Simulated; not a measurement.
# Phonon dispersion of LiBr

LiBr, cubic, space group Fm3̄m (No. 225); a = 5.310 Å. The phonons were computed with LDA by density-functional perturbation theory on 4 × 4 × 4 wavevectors, at the computed lattice constants. The density of states beside it is slightly smoothed.

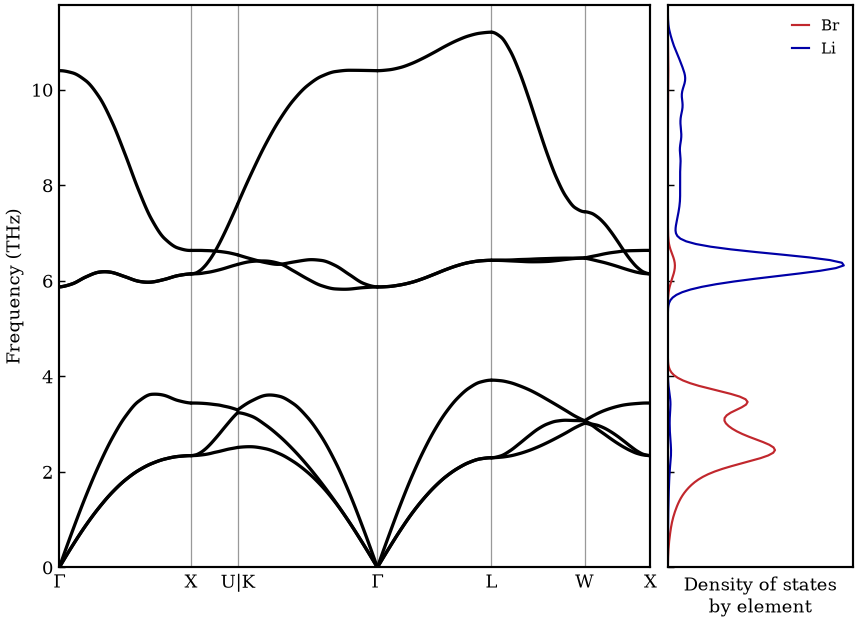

Six branches are drawn, three for each of the two atoms of the primitive cell. The highest frequency on these lines is 11.21 THz, at L. A gap from 3.92 to 5.83 THz parts the acoustic from the optical branches. Br has most of the kinetic energy under the gap (about 95 %), Li over it (about 95 %). Half of the modes lie below 3.93 THz, and the density of states is highest near 6.33 THz. Close to Γ the long-range electric field of the longitudinal optical vibrations matters: towards X the highest mode starts at 10.40 THz, while without that field no zone-centre mode would lie above 5.87 THz.

| point | frequencies (THz) |
| --- | --- |
| Γ | 0.00 (3×), 5.87 (2×), 10.40 |
| X | 2.34 (2×), 3.44, 6.15 (2×), 6.64 |
| U, K | 2.51, 3.24, 3.30, 6.34, 6.54, 7.61 |
| L | 2.30 (2×), 3.92, 6.43 (2×), 11.21 |
| W | 3.02, 3.07 (2×), 6.48 (2×), 7.45 |

The run (DFPT phonons, LDA, LiBr, 2 atoms, k-mesh 8×8×8, cutoff 420 eV, q-mesh 4×4×4) took 40 s on 4 threads of Arm Neoverse V1, shared host.
